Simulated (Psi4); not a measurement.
# C3H6O (acetone) at r2SCAN/cc-pVDZ

Aim: the vertical ionisation energy of C3H6O (acetone) at r2SCAN/cc-pVDZ, from 2 runs. 

The calculation is run with Psi4 1.11.

1 further run of the same task is left out (set aside as unsound or not needed).

**Experimental background.**

From NIST CCCBDB, for the gas: dipole moment 2.88 D.

The runs below are set against these values where they give the same quantity.

**1. The structure to begin with**

C3H6O has 10 atoms, charge 0, and is taken as a singlet. As SMILES, `CC(C)=O`. Geometry: relaxed at PBE0-D4/def2-TZVP.

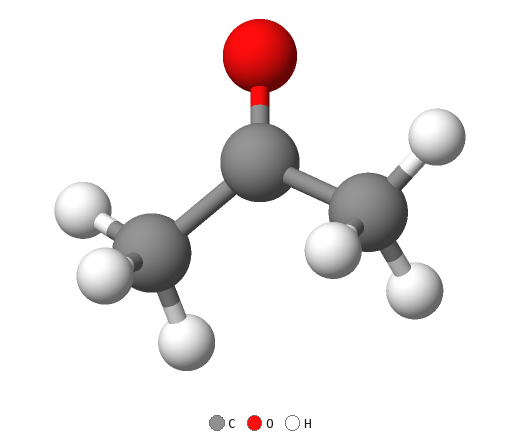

Viewed from a chosen angle; carbon grey, oxygen red, hydrogen white.

**2. Energy and forces at r2SCAN/cc-pVDZ**

c3h6o.json reads:

```json
{
 "schema_name": "qcschema_input",
 "schema_version": 1,
 "molecule": {
  "schema_name": "qcschema_molecule",
  "schema_version": 2,
  "symbols": ["C", "C", "C", "O", "H", "H", "H", "H", "H", "H"],
  "geometry": [-1.4428059, 1.59436193, -1.14422917, 0.94108361, 0.08825021, -0.75702429, 0.99229519, -1.63688077, 1.50630069, 2.71175699, 0.25473508, -2.18093292, -3.09404858, 0.35243392, -1.15518958, -1.69791892, 2.91169001, 0.42896783, -1.33754815, 2.64448274, -2.90942234, -0.44200694, -3.11067817, 1.29181678, 2.84725035, -2.50502095, 1.69281666, 0.52175338, -0.593374, 3.22651839],
  "molecular_charge": 0,
  "molecular_multiplicity": 1,
  "fix_symmetry": "c1",
  "fix_com": true,
  "fix_orientation": true
 },
 "driver": "gradient",
 "model": {
  "method": "r2scan",
  "basis": "cc-pVDZ"
 },
 "keywords": {
  "puream": true,
  "e_convergence": 1e-09,
  "d_convergence": 1e-08,
  "scf_type": "pk",
  "dft_radial_points": 99,
  "dft_spherical_points": 590,
  "scf_properties": ["MULLIKEN_CHARGES", "LOWDIN_CHARGES", "MAYER_INDICES"]
 }
}
```

On the command line:

```
$ psi4 --qcschema c3h6o.json -n 1 --memory 1600MB
```

stdout:

```text
[...]
  Running in c1 symmetry.
[...]
  Nuclear repulsion =  119.918713671535613
[...]
  Multiplicity = 1
[...]
  Nalpha       = 16
  Nbeta        = 16
[...]
    Number of basis functions: 86
[...]
   @RKS iter   1:  -192.69712006271240   -2.23623e-01   9.73240e-03 DIIS/ADIIS
[...]
   @RKS iter  11:  -193.05205465229915   -2.24532e-12   3.13660e-09 DIIS
[...]
  @RKS Final Energy:  -193.05205465229915
   => Energetics <=
    Nuclear Repulsion Energy =            119.9187136715356132
    One-Electron Energy =                -498.3873116479465466
    Two-Electron Energy =                 212.4222841132549320
    DFT Exchange-Correlation Energy =     -27.0057407891431360
    Empirical Dispersion Energy =           0.0000000000000000
    VV10 Nonlocal Energy =                  0.0000000000000000
    Total Energy =                       -193.0520546522991481
[...]
 Multipole Moments:
 ------------------------------------------------------------------------------------
     Multipole            Electronic (a.u.)      Nuclear  (a.u.)        Total (a.u.)
 ------------------------------------------------------------------------------------
 L = 1.  Multiply by 2.5417464519 to convert [e a0] to [Debye]
 Dipole X            :        -22.2744975           21.4349745           -0.8395231
 Dipole Y            :         -2.0905411            2.0118024           -0.0787387
 Dipole Z            :         17.9169708          -17.2416722            0.6752985
 Magnitude           :                                                    1.0802902
[...]
  Mulliken Charges: (a.u.)
   Center  Symbol    Alpha    Beta     Spin     Total
       1     C     3.02309  3.02309  0.00000 -0.04619
       2     C     3.01036  3.01036  0.00000 -0.02072
       3     C     3.02309  3.02309  0.00000 -0.04617
       4     O     4.10541  4.10541  0.00000 -0.21082
       5     H     0.47443  0.47443  0.00000  0.05114
       6     H     0.47062  0.47062  0.00000  0.05875
       7     H     0.47397  0.47397  0.00000  0.05207
       8     H     0.47065  0.47065  0.00000  0.05870
       9     H     0.47398  0.47398  0.00000  0.05205
      10     H     0.47440  0.47440  0.00000  0.05120
[...]
  -Total Gradient:
     Atom            X                  Y                   Z
    ------   -----------------  -----------------  -----------------
       1       -0.000681138812     0.001192967679    -0.000610481678
       2        0.008943108235     0.000841544056    -0.007205839766
       3        0.000628208574    -0.001231565837     0.000675639006
       4       -0.015086306339    -0.001412971154     0.012132951962
       5        0.005196368261     0.003278427026    -0.000222865296
       6        0.001201560268    -0.003805119472    -0.004532219389
       7       -0.000486539341    -0.003148546344     0.005224270360
       8        0.004224391080     0.004313146904     0.000161183287
       9       -0.005566216025     0.002603172986    -0.000372457310
      10        0.001662290530    -0.002627620029    -0.005278884856
[...]
```

Run time: 53 s. Hardware: 1 thread of Intel Xeon Platinum 8488C (Sapphire Rapids), shared host; peak memory 1 GiB.

**3. The doublet cation: a single-point energy at U-r2SCAN/cc-pVDZ**

job.py reads:

```python
import psi4

psi4.set_memory('1600 MB')
psi4.set_num_threads(1)
psi4.set_output_file('psi4.out', False)

m = psi4.geometry("""
1 2
C
C 1 1.506179
C 2 1.506189 1 116.35719
O 2 1.205609 1 121.81998 3 -179.99153
H 1 1.093376 2 110.61036 4 126.77407
H 1 1.09418 5 106.7608 2 -119.2902
H 1 1.088323 5 110.0755 6 -118.78294
H 3 1.09417 2 109.69708 4 -115.83878
H 3 1.088269 8 109.524 2 -120.98692
H 3 1.093422 9 110.06509 8 117.08016
symmetry c1
no_reorient
no_com
""")

options = {'basis': 'cc-pVDZ', 'reference': 'uks', 'puream': True, 'e_convergence': 1e-09, 'd_convergence': 1e-08, 'scf_type': 'pk', 'dft_radial_points': 99, 'dft_spherical_points': 590, 'maxiter': 100}
psi4.set_options(options)

result, w = psi4.energy("R2SCAN", return_wfn=True)
psi4.oeprop(w, "WIBERG_LOWDIN_INDICES", "DIPOLE", "QUADRUPOLE")
print('E =', round(result, 9))
for k, v in sorted(psi4.core.scalar_variables().items()):
    print(f'{k:45s} {v:18.10f}')
```

On the command line:

```
$ python job.py
```

psi4.out:

```text
[...]
  Running in c1 symmetry.
[...]
  Nuclear repulsion =  119.918717726116711
[...]
  Multiplicity = 2
[...]
  Nalpha       = 16
  Nbeta        = 15
[...]
    Number of basis functions: 86
[...]
   @UKS iter   1:  -192.46197585932092    1.15216e-02   8.11289e-03 DIIS/ADIIS
[...]
   @UKS iter  14:  -192.70984823405166   -7.67386e-13   1.73355e-09 DIIS
[...]
   @S^2 Observed:                7.571864345E-01
[...]
    Orbital Energies [Eh]
    ---------------------
    Alpha Occupied:
       1A    -19.350678     2A    -10.438236     3A    -10.304254
       4A    -10.304238     5A     -1.374122     6A     -1.008323
       7A     -0.933682     8A     -0.785218     9A     -0.734586
      10A     -0.705228    11A     -0.704528    12A     -0.618485
      13A     -0.612882    14A     -0.603184    15A     -0.591228
      16A     -0.562139
    Alpha Virtual:
      17A     -0.325826    18A     -0.129592    19A     -0.087467
      20A     -0.066554    21A     -0.064106    22A     -0.061096
      23A     -0.045010    24A     -0.042527    25A      0.029158
[...]
  @UKS Final Energy:  -192.70984823405166
   => Energetics <=
    Nuclear Repulsion Energy =            119.9187177261167108
    One-Electron Energy =                -489.3966847086820735
    Two-Electron Energy =                 203.4025112870049838
    DFT Exchange-Correlation Energy =     -26.6343925384912836
    Empirical Dispersion Energy =           0.0000000000000000
    VV10 Nonlocal Energy =                  0.0000000000000000
    Total Energy =                       -192.7098482340516625
[...]
 Multipole Moments:
 ------------------------------------------------------------------------------------
     Multipole            Electronic (a.u.)      Nuclear  (a.u.)        Total (a.u.)
 ------------------------------------------------------------------------------------
 L = 1.  Multiply by 2.5417464519 to convert [e a0] to [Debye]
 Dipole X            :         -0.0000211           -0.0002012           -0.0002223
 Dipole Y            :          3.4586465           -4.3127197           -0.8540732
 Dipole Z            :          2.1462873           -2.6762952           -0.5300079
 Magnitude           :                                                    1.0051614
 L = 2.  Multiply by 1.3450342976 to convert [e a0^2] to [Debye ang]
 Quadrupole XX       :        -26.4526100           11.0057243          -15.4468856
 Quadrupole XY       :          0.0422583           -0.0856552           -0.0433969
[...]
```

On the terminal:

```text
E = -192.709848234
CURRENT ENERGY                                   -192.7098482341
CURRENT REFERENCE ENERGY                         -192.7098482341
DD SOLVATION ENERGY                                 0.0000000000
DFT FUNCTIONAL TOTAL ENERGY                      -192.7098482341
DFT TOTAL ENERGY                                 -192.7098482341
DFT VV10 ENERGY                                     0.0000000000
DFT XC ENERGY                                     -26.6343925385
GRID ELECTRONS ALPHA                               15.9999999632
GRID ELECTRONS BETA                                14.9999999622
GRID ELECTRONS TOTAL                               30.9999999255
NUCLEAR REPULSION ENERGY                          119.9187177261
ONE-ELECTRON ENERGY                              -489.3966847087
PCM POLARIZATION ENERGY                             0.0000000000
PE ENERGY                                           0.0000000000
SCF ITERATION ENERGY                             -192.7098482341
SCF ITERATIONS                                     14.0000000000
SCF TOTAL ENERGY                                 -192.7098482341
TWO-ELECTRON ENERGY                               203.4025112870
XC GRID RADIAL POINTS                              99.0000000000
XC GRID SPHERICAL POINTS                          590.0000000000
XC GRID TOTAL POINTS                           549781.0000000000
```

Wall time 83 s (1 thread of Intel Xeon Platinum 8488C (Sapphire Rapids), shared host); peak memory 1 GiB.

**4. Outcome**

At r2SCAN/cc-pVDZ:

```
                                          quantity          value
                       singlet C3H6O: total energy  -193.05205 Eh
                      singlet C3H6O: dipole moment         2.75 D
                        singlet C3H6O: HOMO energy       -5.64 eV
                        singlet C3H6O: LUMO energy       -0.99 eV
                      singlet C3H6O: HOMO–LUMO gap        4.64 eV
           singlet C3H6O: largest force on an atom     0.998 eV/Å
                      doublet cation: total energy  -192.70985 Eh
doublet cation: HOMO energy (highest over α and β)      -15.30 eV
 doublet cation: LUMO energy (lowest over α and β)      -12.79 eV
                              doublet cation: ⟨S²⟩          0.757
vertical ionisation energy (to the doublet cation)       9.312 eV
```

**Reading.** The vertical ionisation energy comes to 9.31 eV (898 kJ/mol). The largest force (singlet C3H6O) is 1.00 eV/Å: the shape isn't a stationary point for this species at this level. −ε(HOMO) before ionisation, 5.64 eV, is 3.68 eV below this ionisation energy. Mulliken charges (singlet C3H6O) run from -0.21 on O4 to +0.06 on H6; they depend strongly on the basis. At r2SCAN/cc-pVDZ: Experiment gives 2.88 D for the dipole moment (NIST CCCBDB), so the computed value is 0.13 D (5 %) too low.
